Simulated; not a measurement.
# Atoms in Sr₅Tl₃

Sr₅Tl₃ in the tetragonal space group I4/mcm, a = 8.688 Å and c = 16.020 Å. Cell and atoms were relaxed with PBEsol.

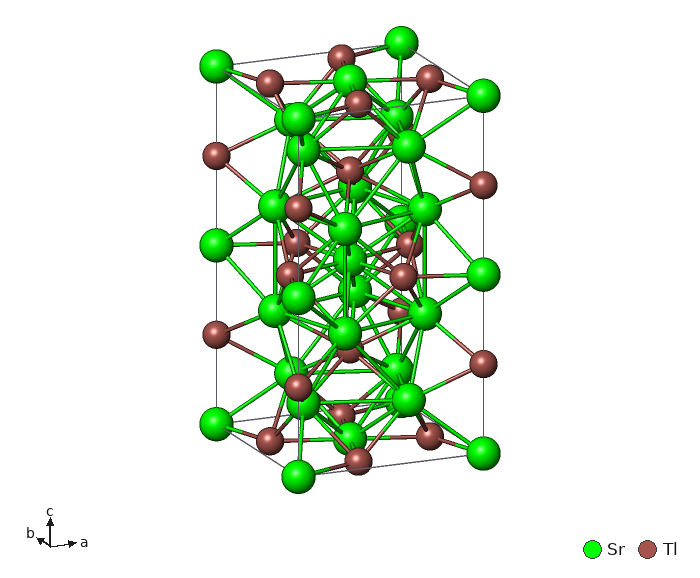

The frame is the conventional cell.

Of the 20 Sr atoms in the cell, 4 have eight Sr and four Tl neighbours, four at 3.45 Å and eight at 3.98 Å. The other 16 have 11 Sr and five Tl neighbours, 3.45–4.68 Å away. Of the 12 Tl atoms in the cell, 4 have eight Sr neighbours, 3.62 Å away. The other 8 have eight Sr and one Tl neighbours, one at 3.00 Å and eight at 3.45–3.49 Å, at the corners of a distorted tricapped trigonal prism.

With 4 formula units in a cell of 1209.3 Å³ the density is 5.77 g/cm³. Whether Sr₅Tl₃ takes this structure at room conditions isn't tested here.

The run (cell relaxation, PBEsol, Sr5Tl3, 16 atoms, k-mesh 6×6×6, cutoff 420 eV) took 5.1 min on 4 threads of Arm Neoverse V1, shared host.
